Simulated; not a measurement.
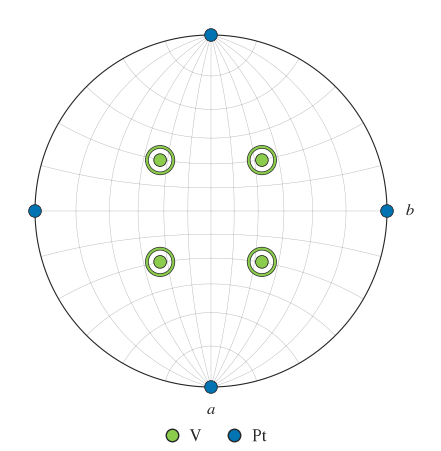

Crystal: VPt, a calculation's input that goes back to an entry of the Crystallography Open Database (an earlier step may have relaxed or displaced it). Directions from one platinum atom at (0, 0, 0) to its bonded neighbours, in stereographic projection down c (filled: above the plane of the page or in it, open: below). The drawing is computed from the coordinates (standard cell, symmetry found to 0.002 Å).

Neighbours are counted up to 3.05 Å for V, 3.02 Å for Pt.

```yaml
crystal:
  lattice:
    - [2.69408, 0.00000, 0.00000]
    - [0.00000, 2.69408, 0.00000]
    - [0.00000, 0.00000, 3.88000]
  atoms:
    - { symbol: V, position: [0.50000, 0.50000, 0.50000] }
    - { symbol: Pt, position: [0.00000, 0.00000, 0.00000] }
```

> How many neighbours are there, and at what angles?

12: 4 Pt at 2.69 Å, 8 V at 2.72 Å. Angles between bonds: 59° (8×), 60° (16×), 89° (4×), 90° (4×), 91° (4×), 120° (16×), 121° (8×), 180° (6×).

> What is the site's symmetry in the crystal?

Point group 4/mmm (D4h), order 16: one fourfold axis, four twofold axes, five mirror planes, an inversion centre. In P4/mmm (No. 123) this is Wyckoff position 1a.

A run of the PBEsol single point behind this (2 atoms in its input) took 31 s on one thread of Arm Neoverse V2, with a peak memory of 0.58 GiB. Command: `dft run input.yaml --threads 1 --pin off --max-ram 2560MiB --backend cpu --events-out ev --progress --plain --runs-dir out`. The host was shared with other jobs. The program was a development build.
